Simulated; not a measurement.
# Thermal expansion of HfS₂

HfS₂ (space group P3̄m1, No. 164), with a = 3.593 Å and c = 5.946 Å. Computed with PBEsol phonons from the program in the quasi-harmonic approximation.

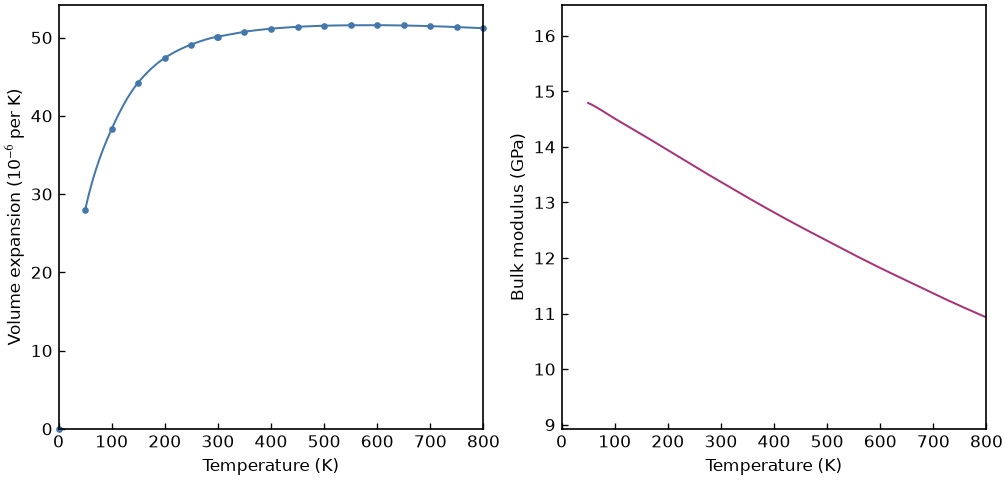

At 300 K the volume grows by 50.1 × 10⁻⁶ per kelvin. The bulk modulus falls from 14.9 GPa near 0 K to 10.9 GPa at 800 K. The quasi-harmonic approximation behind this lets the phonons depend on the size and shape of the cell and on nothing else, which fails near melting.

Its layers are held together partly by dispersion forces, which PBEsol leaves out, so spacings and soft modes between them are uncertain.

Run time: 3 min on 1 × NVIDIA GB200 (shared by up to 2 runs) with 18 threads of Arm Neoverse V2, shared host (DFPT phonons and thermal expansion, PBEsol, HfS2, 3 atoms, k-mesh 9×9×6, cutoff 487.2 eV, q-mesh 3×3×2).
